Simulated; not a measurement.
# Lattice dynamics of AlP (F-43m)

Task: relax AlP (F-43m), then find its harmonic phonons.

Method: DFT PBE, scalar-relativistic, plane waves, PAW; PAW set soft_1.

The database entry behind the starting cell differs from later determinations by our own check (0.1 to 0.3 % short, probably kX units), so it need not match the best structure at ambient conditions.

## 1. The starting structure

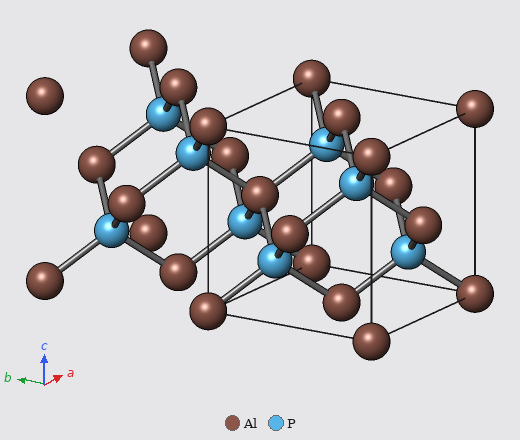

The cell as given, from a free direction (aluminium brown, phosphorus blue). 1×2×1 cells are drawn. This picture shows the conventional cell, with its axes. Bonds to atoms that aren't drawn are left out. Some periodic images of atoms are drawn too.

## 2. Relaxation

Harmonic phonons are second derivatives at a point where the forces vanish, and they are wanted at zero stress, so atoms and cell are relaxed first.

Input file input.yaml:

```yaml
crystal:
  lattice:
    - [0.0, 2.7255, 2.7255]
    - [2.7255, 0.0, 2.7255]
    - [2.7255, 2.7255, 0.0]
  atoms:
    - { symbol: Al, position: [0.0, 0.0, 0.0] }
    - { symbol: P, position: [0.25, 0.25, 0.25] }
kpoints:
  mp_grid: { grid: [8, 8, 8] }
hamiltonian:
  xc: pbe
  pseudopotentials: { kind: paw, paw: { folder: soft_1 } }
scf:
  occupations: { method: gaussian, width: 0.02 }
output:
  forces: true
  stress: true
  eigenvalues: true
relax:
  adjacent_minimum: "off"
  f_tol: 0.005
  max_steps: 80
  cell: { stress_tol: 0.05 }
```

On the command line:

```console
$ dft run input.yaml --threads 4 --pin off --max-ram 10240MiB --backend cpu --events-out ev --progress --plain --runs-dir out
```

Numbers of over 12 decimals in the logs are rounded to 6 here.

The log of the run:

```text
Engine: dft, aarch64-unknown-linux-gnu
Pseudopotentials: kind: paw
Pseudopotential: Al, paw, valence charge 3, recommended cutoff 420 eV (normal), soft_1/Al.paw
Pseudopotential: P, paw, valence charge 5, recommended cutoff 420 eV (normal), soft_1/P.paw
Functional definition: PBE
  parameter kappa = 0.804
  parameter beta = 0.066725
  exchange = pbe_x(kappa = kappa, mu = beta*pi^2/3)
  correlation = pbe_c(beta = beta)
Crystal: 2 atoms, lattice volume = 40.492 Å³
Basis set: ecut = 420 eV, 749 PW (Γ), exchange–correlation on 54×54×54 points (8 copies of the dense FFT grid, shifted against one another)
Bands: 8, of which v1, the nominal top of the filled ones, is band 4 counted from 1 (3 counted from 0)
Symmetry: 24 space group operations
Space group: F-43m (ITA 216), of the structure as read, at distance tolerance 3.4e-5 Å
k-points: 29 of 512 (time reversal used)
Non-local potential: Al, projectors of the file, l = 0: 2, l = 1: 2, l = 2: 1
Non-local potential: P, projectors of the file, l = 0: 2, l = 1: 2, l = 2: 1
PAW form: soft (Blöchl's): semilocal exchange-correlation on the pseudo side does not see the compensation charge
PAW one-centre angular grid: Al, 110 points (default); XC on 64 Gauss nodes
PAW one-centre angular grid: P, 110 points (default); XC on 64 Gauss nodes
Initial density: superposition of atomic densities (chi_scale 0.1, normalization cell, long waves kept (reshape's long-wave potential 0.00 eV rms))
Initial wavefunctions: pseudopotential atomic-orbital guess
Functional: x = pbe(κ = 0.804, μ = 0.219515), c = pbe(β = 0.066725)
SCF iter   1: F=—  HF=-1294.714191 eV  |F-HF|=—  |Δ(HF+E_count)|=         —  Δρ=4.50e-2  dr2=1.06e0  ethr=3.10e-3  ⟨swp⟩=6.5  Hψ=2297  notcnv=0
preconditioner: auto → none  [insulator: Δε(μ)=2.145 eV  Ē_g=10.246 eV  σ=0.020 eV  W_gap=1.00  n_scr=8 (ndim 8)  ℏωp=16.5 eV  f_vac=0.000  D(μ)=0.00/eV (n_scr^D=0)  ε∞_Penn≈3.6]
SCF iter   2: F=—  HF=-1294.450530 eV  |F-HF|=—  |Δ(HF+E_count)|=   2.64e-1  Δρ=1.90e-2  dr2=1.02e-1  ethr=3.10e-3  ⟨swp⟩=3.3  Hψ=738  notcnv=0
SCF iter   3: F=—  HF=-1294.435612 eV  |F-HF|=—  |Δ(HF+E_count)|=   1.49e-2  Δρ=6.34e-3  dr2=1.30e-2  ethr=1.28e-3  ⟨swp⟩=2.0  Hψ=327  notcnv=0
SCF iter   4: F=—  HF=-1294.434386 eV  |F-HF|=—  |Δ(HF+E_count)|=   1.23e-3  Δρ=5.01e-4  dr2=8.80e-5  ethr=1.62e-4  ⟨swp⟩=3.0  Hψ=421  notcnv=0
SCF iter   5: F=—  HF=-1294.434445 eV  |F-HF|=—  |Δ(HF+E_count)|=   5.87e-5  Δρ=6.22e-5  dr2=1.21e-6  ethr=1.10e-6  ⟨swp⟩=2.2  Hψ=340  notcnv=0
SCF iter   6: F=-1294.434446 eV  HF=-1294.434446 eV  |F-HF|=1.27e-8  |Δ(HF+E_count)|=   1.02e-6  Δρ=1.49e-5  dr2=5.23e-8  ethr=1.25e-9  ⟨swp⟩=7.9  Hψ=1534  notcnv=0
SCF 1 converged in 6 iterations: F = -1294.434446 eV  dr2 = 5.23e-8
  greatest PAW one-centre occupation: 0.774 electrons in one spin orbital (limit 2), on the P atom at site 1 (counted from 0), in its partial waves of l = 0
relax step   1: F+E_penalty+E_count = -1294.43444575 eV  Δ(F+E_penalty+E_count) = +0.000e0 eV  max|allowed force component| = 1.527e-16 eV/Å  Δτ_max = 0.0000 Å  P = +2.722 GPa  Ω = 40.492 Å³  (6 SCF iters, dr2 threshold 1.00e-7 eV, accepted)
Crystal: 2 atoms, lattice volume = 41.419 Å³
Basis set: ecut = 420 eV, 869 PW (Γ), exchange–correlation on 54×54×54 points (8 copies of the dense FFT grid, shifted against one another)
Initial density: handed on by an earlier stage of this run
Initial wavefunctions: those handed on with the density
iter 1 solved again at ethr=1.30e-5 eV; its pass at ethr=3.10e-3 eV (dr2=1.04e-3 eV) is discarded
SCF iter   1: F=—  HF=-1294.444411 eV  |F-HF|=—  |Δ(HF+E_count)|=         —  Δρ=1.23e-3  dr2=1.03e-3  ethr=1.30e-5  ⟨swp⟩=2.4  Hψ=2358  notcnv=0
preconditioner: auto → none  [insulator: Δε(μ)=1.602 eV  Ē_g=9.886 eV  σ=0.020 eV  W_gap=1.00  n_scr=8 (ndim 8)  ℏωp=16.3 eV  f_vac=0.000  D(μ)=0.00/eV (n_scr^D=0)  ε∞_Penn≈3.7]
SCF iter   2: F=—  HF=-1294.444112 eV  |F-HF|=—  |Δ(HF+E_count)|=   2.99e-4  Δρ=4.51e-4  dr2=9.49e-5  ethr=1.29e-5  ⟨swp⟩=2.1  Hψ=348  notcnv=0
SCF iter   3: F=—  HF=-1294.444113 eV  |F-HF|=—  |Δ(HF+E_count)|=   8.68e-7  Δρ=1.21e-4  dr2=8.36e-6  ethr=1.19e-6  ⟨swp⟩=2.0  Hψ=321  notcnv=0
SCF iter   4: F=—  HF=-1294.444113 eV  |F-HF|=—  |Δ(HF+E_count)|=   2.06e-7  Δρ=2.68e-5  dr2=2.18e-7  ethr=1.04e-7  ⟨swp⟩=2.4  Hψ=352  notcnv=0
SCF iter   5: F=-1294.444114 eV  HF=-1294.444114 eV  |F-HF|=2.52e-9  |Δ(HF+E_count)|=   2.27e-7  Δρ=1.98e-6  dr2=1.31e-9  ethr=2.50e-9  ⟨swp⟩=7.0  Hψ=1377  notcnv=0
SCF 2 converged in 5 iterations: F = -1294.444114 eV  dr2 = 1.31e-9
  greatest PAW one-centre occupation: 0.773 electrons in one spin orbital (limit 2), on the P atom at site 1 (counted from 0), in its partial waves of l = 0
relax step   2: F+E_penalty+E_count = -1294.44411351 eV  Δ(F+E_penalty+E_count) = -9.668e-3 eV  max|allowed force component| = 7.170e-17 eV/Å  Δτ_max = 0.0000 Å  P = +0.688 GPa  Ω = 41.419 Å³  energy of the carried Pulay correction = -8.072e-5 eV  (5 SCF iters, dr2 threshold 2.00e-7 eV, accepted)
Crystal: 2 atoms, lattice volume = 41.742 Å³
iter 1 solved again at ethr=1.49e-6 eV; its pass at ethr=3.10e-3 eV (dr2=1.19e-4 eV) is discarded
SCF iter   1: F=—  HF=-1294.444823 eV  |F-HF|=—  |Δ(HF+E_count)|=         —  Δρ=4.13e-4  dr2=1.19e-4  ethr=1.49e-6  ⟨swp⟩=2.3  Hψ=2236  notcnv=0
preconditioner: auto → none  [insulator: Δε(μ)=1.626 eV  Ē_g=9.853 eV  σ=0.020 eV  W_gap=1.00  n_scr=8 (ndim 8)  ℏωp=16.3 eV  f_vac=0.000  D(μ)=0.00/eV (n_scr^D=0)  ε∞_Penn≈3.7]
SCF iter   2: F=—  HF=-1294.444810 eV  |F-HF|=—  |Δ(HF+E_count)|=   1.30e-5  Δρ=1.52e-4  dr2=1.10e-5  ethr=1.49e-6  ⟨swp⟩=2.1  Hψ=347  notcnv=0
SCF iter   3: F=—  HF=-1294.444808 eV  |F-HF|=—  |Δ(HF+E_count)|=   2.07e-6  Δρ=4.19e-5  dr2=1.01e-6  ethr=1.37e-7  ⟨swp⟩=2.0  Hψ=320  notcnv=0
SCF iter   4: F=-1294.444808 eV  HF=-1294.444808 eV  |F-HF|=2.35e-8  |Δ(HF+E_count)|=   4.74e-8  Δρ=9.28e-6  dr2=2.64e-8  ethr=2.50e-9  ⟨swp⟩=6.8  Hψ=1377  notcnv=0
SCF 3 converged in 4 iterations: F = -1294.444808 eV  dr2 = 2.64e-8
relax step   3: F+E_penalty+E_count = -1294.44480769 eV  Δ(F+E_penalty+E_count) = -6.942e-4 eV  max|allowed force component| = 7.517e-17 eV/Å  Δτ_max = 0.0000 Å  P = +0.032 GPa  Ω = 41.742 Å³  energy of the carried Pulay correction = -1.085e-4 eV  (4 SCF iters, dr2 threshold 2.00e-7 eV, accepted)
Initial wavefunctions: pseudopotential atomic-orbital guess (no wavefunctions were taken with the density)
iter 1 solved again at ethr=4.63e-7 eV; its pass at ethr=3.10e-3 eV (dr2=3.70e-5 eV) is discarded
SCF iter   1: F=—  HF=-1294.444913 eV  |F-HF|=—  |Δ(HF+E_count)|=         —  Δρ=1.55e-5  dr2=3.60e-8  ethr=4.63e-7  ⟨swp⟩=3.4  Hψ=3066  notcnv=0
eigensolver tolerance schedule: the retry pair's looser diagonalisation over-reported the residual by 1026.34 of it (diagonalisation noise at 0.18 of the residual, at the tolerance the schedule requests for it); recorded, not acted on — ethr = c·dr2/N_el stays at c = 1.0e-1
preconditioner: auto → none  [insulator: Δε(μ)=1.631 eV  Ē_g=9.855 eV  σ=0.020 eV  W_gap=1.00  n_scr=8 (ndim 8)  ℏωp=16.3 eV  f_vac=0.000  D(μ)=0.00/eV (n_scr^D=0)  ε∞_Penn≈3.7]
SCF iter   2: F=—  HF=-1294.444935 eV  |F-HF|=—  |Δ(HF+E_count)|=   2.23e-5  Δρ=8.21e-6  dr2=9.12e-9  ethr=4.51e-10  ⟨swp⟩=2.8  Hψ=397  notcnv=0
SCF iter   3: F=—  HF=-1294.444935 eV  |F-HF|=—  |Δ(HF+E_count)|=   7.14e-8  Δρ=1.31e-6  dr2=1.25e-9  ethr=1.14e-10  ⟨swp⟩=2.0  Hψ=341  notcnv=0
SCF iter   4: F=—  HF=-1294.444935 eV  |F-HF|=—  |Δ(HF+E_count)|=  1.75e-10  Δρ=3.25e-7  dr2=4.51e-11  ethr=1.56e-11  ⟨swp⟩=2.4  Hψ=334  notcnv=0
SCF iter   5: F=-1294.444935 eV  HF=-1294.444935 eV  |F-HF|=2.50e-12  |Δ(HF+E_count)|=  2.57e-11  Δρ=6.41e-8  dr2=1.06e-12  ethr=1.00e-12  ⟨swp⟩=7.1  Hψ=1296  notcnv=0
SCF 4 converged in 5 iterations: F = -1294.444935 eV  dr2 = 1.06e-12
relax step   4: F+E_penalty+E_count = -1294.44493499 eV  Δ(F+E_penalty+E_count) = -1.273e-4 eV  max|allowed force component| = 6.361e-17 eV/Å  Δτ_max = 0.0000 Å  P = +0.038 GPa  Ω = 41.742 Å³  stress off target by 3.76e-2 GPa  SCF on the basis re-selected at this cell (its energy is not comparable with the rows above)  (5 SCF iters)
basis re-selected at this cell: Δ(F+E_penalty+E_count) = -1.273e-4 eV, ΔP = +0.006 GPa vs the last step (what re-selecting the basis moved, of the pressure what is left beyond the Pulay correction that the steps carried, after the strain that the cell walked since its last selection, with what the two solves' SCF thresholds leave and, on support functions, any second-order correction that the steps lacked; it is no m [...]
SCF converged after 5 iterations
Free energy (F): -1294.444935 eV
Harris-Foulkes:  -1294.444935 eV  (|F-HF|=2.50e-12)
Internal energy: -1294.444935 eV  (E = F + TS)
E sigma→0 (E₀):  -1294.444935 eV
Fermi energy:    5.606193 eV
--- Per-component energies (eV) ---
  E_band       = 3.294640
  E_kinetic    = 91.419732
  E_local      = -80.273958  (includes V_loc(G=0)·N_el)
  E_nonlocal   = 42.420859
  E_hartree    = 25.553965
  E_xc         = -110.616964
  E_vxc        = -90.161556  (∫ρ·V_xc dr)
  E_paw        = -1027.671054  (= ΣΔE_a)
  E_vpaw       = -11.218371  (= ΣTr[D̂ρ^β])
  E_aug_tail   = -0.000002  (compensation charges beyond the density's cutoff)
  E_ewald      = -235.277513
  E_smearing   = -0.000000  (= −TS)
  E_closure    = 0.000000  (closes the sum)
  Σ components = -1294.444935   (vs F -1294.444935, Δ=0.00e0)
--- Forces (eV/Å), atoms counted from 1 ---
  atom   1  Al     0.00000000    -0.00000000    -0.00000000
  atom   2  P      0.00000000     0.00000000     0.00000000
  max |Σ_I F_I| component: 6.48e-17 eV/Å
--- Stress (GPa, compression-positive) ---
        0.037601       0.000000       0.000000
        0.000000       0.037601       0.000000
       -0.000000       0.000000       0.037601
  P = ⅓ Tr σ = 0.0376 GPa (0.376 kbar)
--- Band table (eV; the first three rows and the last of 29) ---
  k-point 0: bands = ["-6.5630", "4.7909", "4.7909", "4.7909", "7.8827", "9.3185", "9.3185", "9.3185"]
  k-point 1: bands = ["-6.3958", "3.5774", "4.6469", "4.6469", "8.3555", "9.5941", "9.5941", "9.7823"]
  k-point 2: bands = ["-5.9264", "1.6663", "4.3596", "4.3596", "8.0190", "9.9014", "9.9014", "11.5640"]
  k-point 28: bands = ["-4.2661", "-0.0580", "1.7185", "2.0667", "9.1071", "10.6056", "10.9127", "11.0834"]
--- Relaxed structure (3 steps of the walk, 3 accepted, 1 SCFs on fresh bases) ---
  F+E_penalty+E_count = -1294.44493499 eV   max|allowed force component| = 6.361e-17 eV/Å   (the final SCF, on the basis selected at the relaxed cell)
  cell:  # Å, volume = 41.7419 Å³
    - [0, 2.753260, 2.753260]
    - [2.753260, 0, 2.753260]
    - [2.753260, 2.753260, 0]
  atoms:
    - { symbol: Al, position: [0, 0, 0] }
    - { symbol: P, position: [0.25, 0.25, 0.25] }
```

Wall time 1.4 s (4 threads of Arm Neoverse V2, shared host); peak memory 0.29 GiB; 4.7 s of CPU time.

Relaxation path:

| step | energy less that of the first step (eV) | largest force component (eV/Å) | pressure (GPa) | volume (Å³) |
| --- | --- | --- | --- | --- |
| 1 | 0.0000 | 0.0000 | 2.72 | 40.49 |
| 2 | -0.0097 | 0.0000 | 0.69 | 41.42 |
| 3 | -0.0104 | 0.0000 | 0.03 | 41.74 |
| 4* | -0.0105 | 0.0000 | 0.04 | 41.74 |

Relaxation steps marked * repeat the geometry before them on a plane-wave basis chosen anew for their cell, so energy and pressure can jump there.

Forces are held to the 24 operations that the run works with; a distortion that breaks them can't arise in this run.

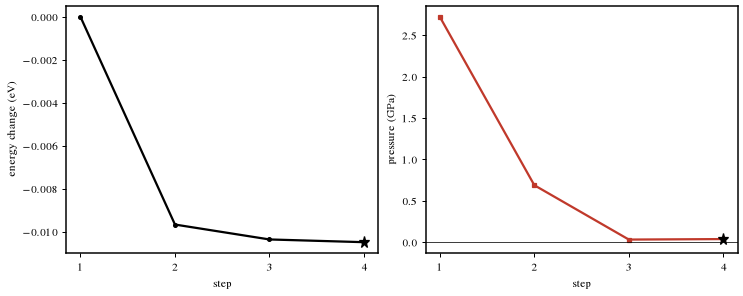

Energy and pressure along the relaxation. Stars mark steps on a basis chosen anew.

| conventional cell, symmetrised | before | after | change |
| --- | --- | --- | --- |
| a (Å) | 5.451 | 5.507 | +1.0 % |
| b (Å) | 5.451 | 5.507 | +1.0 % |
| c (Å) | 5.451 | 5.507 | +1.0 % |
| volume (Å³/atom) | 20.25 | 20.87 | +3.1 % |

The relaxed structure:

```xyz
2
Lattice="0.0000 2.7533 2.7533 2.7533 0.0000 2.7533 2.7533 2.7533 0.0000" Properties=species:S:1:pos:R:3 pbc="T T T"
Al    0.0000    0.0000    0.0000
P     1.3766    1.3766    1.3766
```

Numbers from this step:

```
pressure           : 0.03760 GPa
gap on the k-mesh  : 1.631 eV
volume per atom    : 20.87 Å³
direct gap on mesh : 3.092 eV
```

In this step the volume went from 20.25 to 20.87 Å³/atom.

## 3. Tight relaxation, k-mesh 8×8×8

Phonons need a cell at rest on their own settings, so the relaxation is repeated with tight tolerances on forces and stress on the k mesh and occupations of the first response run.

Input file input.yaml:

```yaml
crystal:
  lattice:
    - [0.0, 2.7532603829, 2.7532603829]
    - [2.7532603829, 0.0, 2.7532603829]
    - [2.7532603829, 2.7532603829, 0.0]
  atoms:
    - { symbol: Al, position: [0.0, 0.0, 0.0] }
    - { symbol: P, position: [0.25, 0.25, 0.25] }
kpoints:
  mp_grid: { grid: [8, 8, 8] }
hamiltonian:
  xc: pbe
  pseudopotentials: { kind: paw, paw: { folder: soft_1 } }
scf:
  occupations: { method: fixed }
output:
  forces: true
  stress: true
  eigenvalues: true
  write_density: true
  write_potential: true
  elf: true
  volumetric_format: npy
relax:
  adjacent_minimum: "off"
  f_tol: 0.001
  max_steps: 60
  cell: { stress_tol: 0.01 }
```

The log of the run:

```text
[...]
Crystal: 2 atoms, lattice volume = 41.742 Å³
Basis set: ecut = 420 eV, 869 PW (Γ), exchange–correlation on 54×54×54 points (8 copies of the dense FFT grid, shifted against one another)
Bands: 8, of which v1, the nominal top of the filled ones, is band 4 counted from 1 (3 counted from 0)
Symmetry: 24 space group operations
[...]
k-points: 29 of 512 (time reversal used)
[...]
-0.000000       0.000000       0.008906
  P = ⅓ Tr σ = 0.0089 GPa (0.089 kbar)
--- Band table (eV; the first three rows and the last of 29) ---
[...]
--- Relaxed structure (2 steps of the walk, 2 accepted, 1 SCFs on fresh bases) ---
[...]
cell:  # Å, volume = 41.7563 Å³
    - [0, 2.753579, 2.753579]
    - [2.753579, 0, 2.753579]
    - [2.753579, 2.753579, 0]
  atoms:
    - { symbol: Al, position: [0, 0, 0] }
    - { symbol: P, position: [0.25, 0.25, 0.25] }
[key lines of the parts left out:]
SCF converged after 5 iterations
Free energy (F): -1294.444941 eV
Fermi energy:    4.787687 eV
```

The job ended after 1.1 s (4 threads; peak memory 0.3 GiB; 3.6 s of CPU time).

Little changed from the start: no atom moved by 0.005 Å and no cell edge by 0.1 %.

Numbers from this step:

```
pressure           : 0.008906 GPa
volume per atom    : 20.88 Å³
direct gap on mesh : 3.089 eV
```

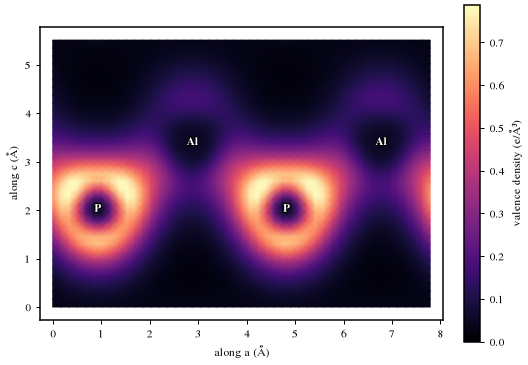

Valence density in the ac plane of a cell with a along [110], b along [-110] and c along [001] of the cube at fractional y = 0.000, with atoms of Al and P within 0.2 Å of it. It is the smooth field of the valence electrons, not physical close to the nuclei. The map starts off the cell's origin, so that atoms lie inside it.

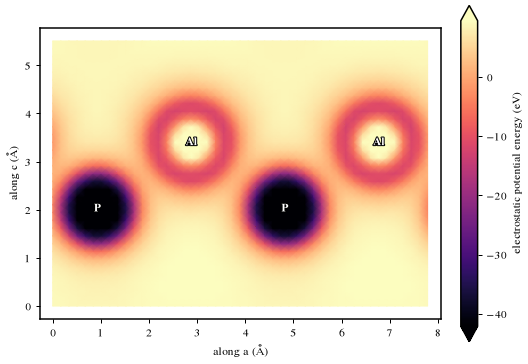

Electrostatic potential energy in the ac plane of a cell with a along [110], b along [-110] and c along [001] of the cube at fractional y = 0.000, with atoms of Al and P within 0.2 Å of it. With pseudopotentials it is smooth inside the atoms' cores, unlike the true potential. The map starts off the cell's origin, so that atoms lie inside it.

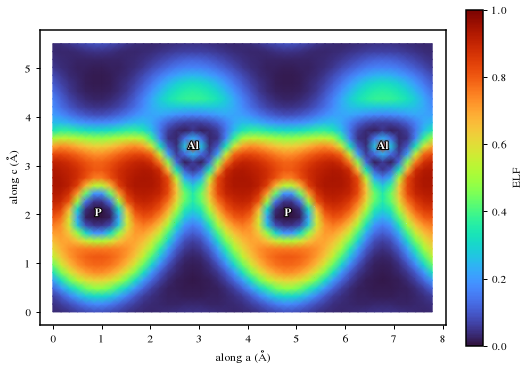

ELF in the ac plane of a cell with a along [110], b along [-110] and c along [001] of the cube at fractional y = 0.000, with atoms of Al and P within 0.2 Å of it. It is the smooth field of the valence electrons, not physical close to the nuclei. The map starts off the cell's origin, so that atoms lie inside it.

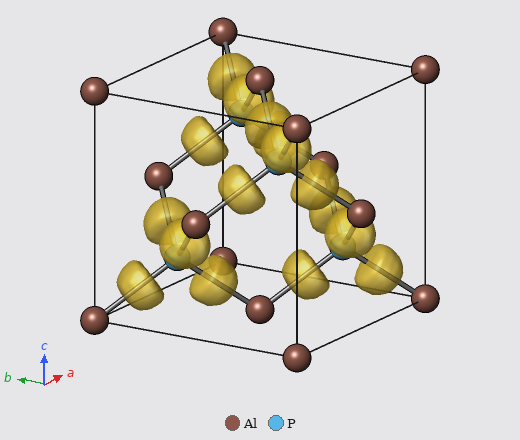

Surface of ELF = 0.85. Bonds to atoms that aren't drawn are left out.

The forces vanish by symmetry and the pressure is 0.009 GPa, within the tolerances set. The cell now holds 20.88 Å³/atom.

## 4. A first phonon run

The phonons are first tried on the mesh that the gap suggested.

input.yaml, the sections that differ from step 3:

```yaml
crystal:
  lattice:
    - [0.0, 2.75357855, 2.75357855]
    - [2.75357855, 0.0, 2.75357855]
    - [2.75357855, 2.75357855, 0.0]
  atoms:
    - { symbol: Al, position: [0.0, 0.0, 0.0] }
    - { symbol: P, position: [0.25, 0.25, 0.25] }
output:
  eigenvalues: true
phonons:
  method: dfpt
  dielectric: true
  rigid_motions: translations
# kpoints, hamiltonian, scf: as in step 3
# relax: removed
```

The log of the run:

```text
[...]
Crystal: 2 atoms, lattice volume = 41.756 Å³
Basis set: ecut = 420 eV, 869 PW (Γ), exchange–correlation on 54×54×54 points (8 copies of the dense FFT grid, shifted against one another)
Bands: 8, of which v1, the nominal top of the filled ones, is band 4 counted from 1 (3 counted from 0)
Symmetry: 24 space group operations
k-points: 95 of 512 (irreducible under 4 space group operations, time reversal used)
[...]
optical modes at Γ + LO–TO along q̂ = [1.0000, 0.0000, 0.0000]:
      ω (cm⁻¹)  modes    IR ((D/Å)²/amu)
[...]
optical modes at Γ + LO–TO along q̂ = [0.0000, 1.0000, 0.0000]:
      ω (cm⁻¹)  modes    IR ((D/Å)²/amu)
        426.48      2            16.1224
        482.29      1             8.0612
  optical modes at Γ + LO–TO along q̂ = [0.0000, 0.0000, 1.0000]:
      ω (cm⁻¹)  modes    IR ((D/Å)²/amu)
        426.48      2            16.1224
        482.29      1             8.0612
[key lines of the parts left out:]
SCF converged after 8 iterations
Free energy (F): -1294.444941 eV
Fermi energy:    4.787687 eV
```

The job ended after 5.7 s (4 threads; peak memory 0.39 GiB).

Numbers from this step:

```
sum-rule residual before enforcement                    : 3.55e-5 eV/Å²
miss of the charge sum rule                             : 1.90e-4 e
estimated error of the dielectric tensor                : 0.02146
estimated error of the Born charges                     : 0.007450 e
point group                                             : -43m
highest optical mode at the zone centre (no LO-TO term) : 426.5 cm⁻¹
lowest optical zone-centre mode                         : 426.5 cm⁻¹
mean high-frequency dielectric constant                 : 8.119
largest Born charge (third of the trace)                : 2.245 e
mean static dielectric constant                         : 10.38
top of the zone-centre spectrum with the field          : 482.3 cm⁻¹
```

The highest optical mode at Γ without the field comes at 426.5 cm⁻¹, but the log warns of the mesh: “the force constants stand on the 8×8×8 k-mesh, whose period is 13.28 times the interband length at k = (0.0000, 0.0000, 0.0000), direct gap 3.089 eV, under 14: take them and everything formed from them as unconverged”.

[end of part 1 of 3]

[Logs are printed without paths, hosts, clocks, repeated set-up lines and the standing remarks that a program may print on its own settings, such as how far it seeks lower states.]

[Hosts, paths, dates, database ids (printed as entryN), source tags and the programs' standing remarks are cut or masked in the printed files.]
